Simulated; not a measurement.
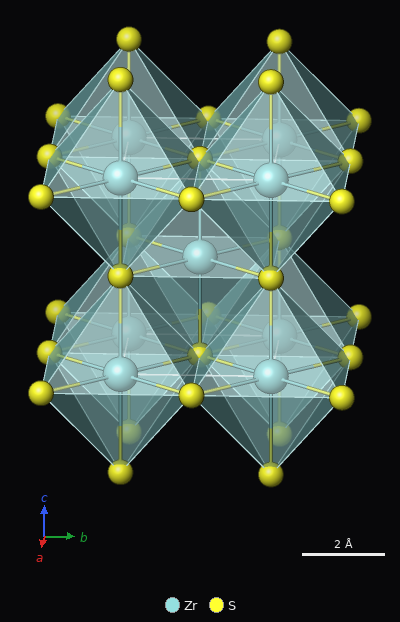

The input geometry (polyhedral view of the cell 2 times as large as that of the calculation, set on its symmetry axes, seen at an oblique angle; polyhedra are completed across the faces of the cell).

## ZrS: single-point calculation

System: ZrS (2 atoms in the cell).
Method: DFT, PBEsol, plane waves, PAW, no spin polarisation.

The structure derives from an entry of the Crystallography Open Database. Some settings of this run were made unusual or wrong on purpose.

## Input
```yaml
crystal:
  lattice:
    - [0.0, 2.6218214802, 2.5055830895]
    - [2.6218214802, 0.0, 2.5055830895]
    - [2.6218214802, 2.6218214802, 0.0]
  atoms:
    - { symbol: Zr, position: [0.0, 0.0, 0.0] }
    - { symbol: S, position: [0.5, 0.5, 0.5] }
basis:
  ecutwfc: 420
kpoints:
  mp_grid: { grid: [20, 20, 20] }
hamiltonian:
  xc: pbesol
scf:
  occupations: { method: fermi_dirac, width: 1.0 }
  max_iter: 50
output:
  forces: true
  eigenvalues: true
  stress: true
```

Machine: 2 threads of Intel Xeon @ 2.70GHz, 189 GiB of memory available, shared host.

Launch command:
```bash
dft run input.yaml --threads 2 --pin off --max-ram 5120MiB --backend cpu --events-out ev --progress --plain --runs-dir out
```

## Log
```
band count auto-derived: 18 (N_el = 18.0; filled up to band 9; 13 by the electrons, moments and atoms)
Engine: dft, x86_64-unknown-linux-gnu
Pseudopotentials: kind: paw
Pseudopotential: Zr, paw, valence charge 12, recommended cutoff 420 eV (normal), Zr.paw
Pseudopotential: S, paw, valence charge 6, recommended cutoff 420 eV (normal), S.paw
Functional definition: PBEsol
  exchange = pbesol_x
  correlation = pbesol_c
Crystal: 2 atoms, lattice volume = 34.446 Å³
Basis set: ecut = 420 eV, 661 PW (Γ), exchange–correlation on 50×50×50 points (8 copies of the dense FFT grid, shifted against one another)
Bands: 18, of which v1, the nominal top of the filled ones, is band 9 counted from 1 (8 counted from 0)
Symmetry: 16 space group operations
Space group: I4/mmm (ITA 139), of the structure as read, at distance tolerance 3.3e-5 Å
k-points: 641 of 8000
Non-local potential: Zr, projectors of the file, l = 0: 3, l = 1: 2, l = 2: 2, l = 3: 2
Non-local potential: S, projectors of the file, l = 0: 2, l = 1: 2, l = 2: 2
PAW form: soft (Blöchl's): semilocal exchange-correlation on the pseudo side does not see the compensation charge
PAW frozen core: Zr, regenerated for the run's functional, and the local potential with it (the file was generated under x = pbe(κ = 0.804, μ = 0.2195149727645171), c = pbe(β = 0.06672455060314922))
PAW frozen core: S, regenerated for the run's functional, and the local potential with it (the file was generated under x = pbe(κ = 0.804, μ = 0.2195149727645171), c = pbe(β = 0.06672455060314922))
PAW one-centre angular grid: Zr, 590 points (default); XC on 64 Gauss nodes
PAW one-centre angular grid: S, 110 points (default); XC on 64 Gauss nodes
Initial density: superposition of atomic densities (neutral atoms: chi_scale 0, normalization atom), corrected by the library's trained network
Initial wavefunctions: pseudopotential atomic-orbital guess
Functional: x = pbesol(κ = 0.804, μ = 0.12345679012345678), c = pbesol(β = 0.046)
SCF iter   1: F=—  HF=-5018.533700 eV  |F-HF|=—  |Δ(HF+E_count)|=         —  Δρ=9.01e-3  dr2=4.86e-2  ethr=1.77e-3  ⟨swp⟩=5.4  Hψ=56786  notcnv=0
preconditioner: auto → Kerker (q_TF=auto, 2.449 Å⁻¹)  [metal: Δε(μ)=0.002 eV  Ē_g=12.720 eV  σ=1.000 eV  W_gap=0.00  n_scr=12 (ndim 8)  ℏωp=20.0 eV  f_vac=0.000  D(μ)=1.12/eV (n_scr^D=12)]
SCF iter   2: F=—  HF=-5018.520856 eV  |F-HF|=—  |Δ(HF+E_count)|=   1.28e-2  Δρ=4.04e-3  dr2=7.81e-3  ethr=2.70e-4  ⟨swp⟩=1.0  Hψ=16666  notcnv=0
SCF iter   3: F=—  HF=-5018.518779 eV  |F-HF|=—  |Δ(HF+E_count)|=   2.08e-3  Δρ=1.13e-3  dr2=3.93e-4  ethr=4.34e-5  ⟨swp⟩=1.7  Hψ=13399  notcnv=0
SCF iter   4: F=—  HF=-5018.518694 eV  |F-HF|=—  |Δ(HF+E_count)|=   8.57e-5  Δρ=1.64e-4  dr2=6.62e-6  ethr=2.18e-6  ⟨swp⟩=2.3  Hψ=16938  notcnv=0
SCF iter   5: F=—  HF=-5018.518710 eV  |F-HF|=—  |Δ(HF+E_count)|=   1.61e-5  Δρ=4.89e-5  dr2=5.92e-7  ethr=3.68e-8  ⟨swp⟩=2.0  Hψ=19374  notcnv=0
SCF iter   6: F=-5018.518710 eV  HF=-5018.518710 eV  |F-HF|=1.72e-8  |Δ(HF+E_count)|=   1.33e-7  Δρ=1.01e-5  dr2=3.65e-8  ethr=5.56e-10  ⟨swp⟩=5.0  Hψ=47784  notcnv=0
SCF 1 converged in 6 iterations: F = -5018.518710 eV  dr2 = 3.65e-8
  greatest PAW one-centre occupation: 0.996 electrons in one spin orbital (limit 2), on the Zr atom at site 0 (counted from 0), in its partial waves of l = 0
SCF converged after 6 iterations
Free energy (F): -5018.518710 eV
Harris-Foulkes:  -5018.518710 eV  (|F-HF|=1.72e-8)
Internal energy: -5014.826891 eV  (E = F + TS)
E sigma→0 (E₀):  -5016.672801 eV
Entropy (-TS):   -3.691818 eV (-1845.909 meV/atom)
Fermi energy:    14.806610 eV
--- Per-component energies (eV) ---
  E_band       = -55.692831
  E_kinetic    = 449.615503
  E_local      = -677.881920  (includes V_loc(G=0)·N_el)
  E_nonlocal   = 110.818788
  E_hartree    = 215.553672
  E_xc         = -259.880698
  E_vxc        = -282.179134  (∫ρ·V_xc dr)
  E_paw        = -3484.923384  (= ΣΔE_a)
  E_vpaw       = -87.169000  (= ΣTr[D̂ρ^β])
  E_aug_tail   = 0.000025  (compensation charges beyond the density's cutoff)
  E_ewald      = -1368.356548
  E_core_change = 0.227670  (= ΣΔE_core)
  E_smearing   = -3.691818  (= −TS)
  E_closure    = 0.000000  (closes the sum)
  Σ components = -5018.518710   (vs F -5018.518710, Δ=0.00e0)
--- Forces (eV/Å), atoms counted from 1 ---
  atom   1  Zr    -0.00000000     0.00000000    -0.00000000
  atom   2  S      0.00000000     0.00000000     0.00000000
  max |Σ_I F_I| component: 2.37e-30 eV/Å
--- Stress (GPa, compression-positive) ---
        6.811926       0.000000       0.000000
        0.000000       6.811926       0.000000
        0.000000       0.000000      21.413256
  P = ⅓ Tr σ = 11.6790 GPa (116.790 kbar)
--- Band table (eV; the first three rows and the last of 641) ---
  k-point 0: bands = ["-34.1621", "-12.2327", "-12.1782", "-12.1782", "-0.7759", "11.7102", "11.7102", "11.8708", "13.7458", "13.7458", "14.2502", "14.5662", "14.6460", "17.6375", "22.4065", "27.5272", "28.2218", "28.2218"]
  k-point 1: bands = ["-34.1612", "-12.2382", "-12.1850", "-12.1795", "-0.7394", "11.5072", "11.5612", "11.6960", "13.8230", "13.8432", "14.3051", "14.7445", "14.8472", "17.7915", "22.5281", "27.3635", "28.0245", "28.0695"]
  k-point 2: bands = ["-34.1587", "-12.2602", "-12.1982", "-12.1833", "-0.6321", "10.9924", "11.2126", "11.3113", "14.0090", "14.0529", "14.4304", "15.2249", "15.3746", "18.2173", "22.8672", "26.8887", "27.5556", "27.6105"]
  k-point 640: bands = ["-34.1116", "-12.5832", "-12.3347", "-12.3347", "0.1432", "9.1993", "10.6607", "10.6607", "11.6710", "16.1226", "17.9634", "17.9634", "18.3113", "19.1661", "23.8321", "26.6885", "27.3242", "27.3242"]
```

## Outcome

| quantity | value |
| --- | --- |
| outcome | converged |
| space group (tolerance 0.01 Å) | I4/mmm (139) |
| electrons treated | 18 |
| free energy | −5018.5187 eV |
| Fermi energy | 14.807 eV |
| gap on the k-point mesh | none (metallic) |
| pressure | 11.68 GPa |
| largest force (length of the vector) | under 0.001 eV/Å |
| wall time | 11 s (CPU time 21 s) |
| peak memory | 0.61 GiB |

This input holds a deliberate fault: a smearing of electronvolts (`scf.occupations`). So wide a smearing fills empty bands and washes out gaps and moments. The program still converged, but the numbers can't be taken as results for the intended system.
